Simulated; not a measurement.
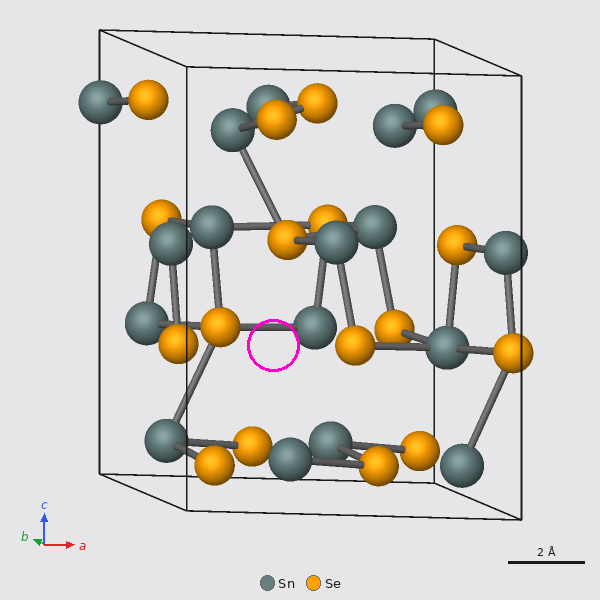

Shown here is a ball-and-stick view of the crystal, taken slightly off an axis. The lines enclose the supercell; boundary atoms appear with their images. The host is SnSe, in a cell of 32 sites, and the cell carries a charge of -2. A ring marks the defect's site.

### What imperfection does the supercell contain?

A tin vacancy. Around the empty site lie three Se at about 2.8 to 3.0 Å.

Calculation details: unnamed code, DFT PBE, scalar-relativistic, plane waves, PAW; E_cut = 420 eV, 2×2×2 k-mesh, Gaussian smearing of 0.01 eV, collinear spins.

### Is there a net spin in the supercell?

No net moment in this solution.

The atoms were relaxed in the host's cell with the program, DFT PBE, scalar-relativistic, plane waves, PAW.

Run time: the PBE relaxation behind this (31 atoms in its input) took 2.2 min on 4 threads of Intel Xeon 6975P-C (Granite Rapids), with a peak memory of 5.7 GiB. The machine was shared with other jobs. The program was a development build.
